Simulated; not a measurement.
# Bands of ZrSe₂ along high-symmetry lines

ZrSe₂, trigonal, space group P3̄m1 (No. 164), a = 3.798 Å and c = 6.192 Å. The plot shows bands computed with PBE (a plane-wave cutoff of 588 eV and 12 × 12 × 6 k-points). Dots are the computed points. Zero is the top of the valence band.

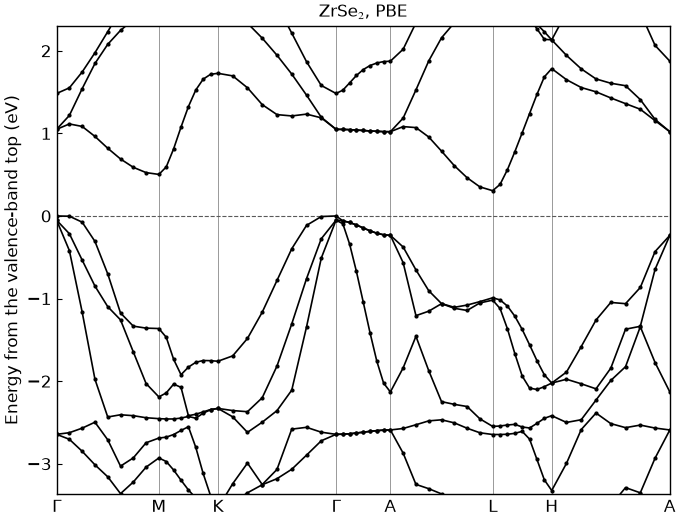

Along this path the valence-band top lies at Γ and the conduction-band bottom at L. That makes an indirect gap of 0.31 eV. Vertical transitions start at 1.05 eV, at Γ. PBE as a rule gives too small a gap, so the measured one is probably larger. The run leaves out spin–orbit coupling, which splits some of these bands by up to a few tenths of an eV.

```
point  highest filled (eV)  lowest empty (eV)  difference (eV)
    Γ                 0.00               1.05             1.05
    M                −1.36               0.50             1.87
    K                −1.76               1.73             3.49
    A                −0.24               1.02             1.26
    L                −0.99               0.31             1.30
    H                −2.02               1.78             3.81
```

What the underlying runs cost (PBE, ZrSe2, 3 atoms, k-mesh 12×12×6, cutoff 588 eV), all on 4 threads of Arm Neoverse V1, shared host:

| run | dense mesh | wall time |
| --- | --- | --- |
| SCF | – | 6.7 s |
| SCF, dense-mesh levels and bands, from a saved state | 18×18×8 | 13 s |
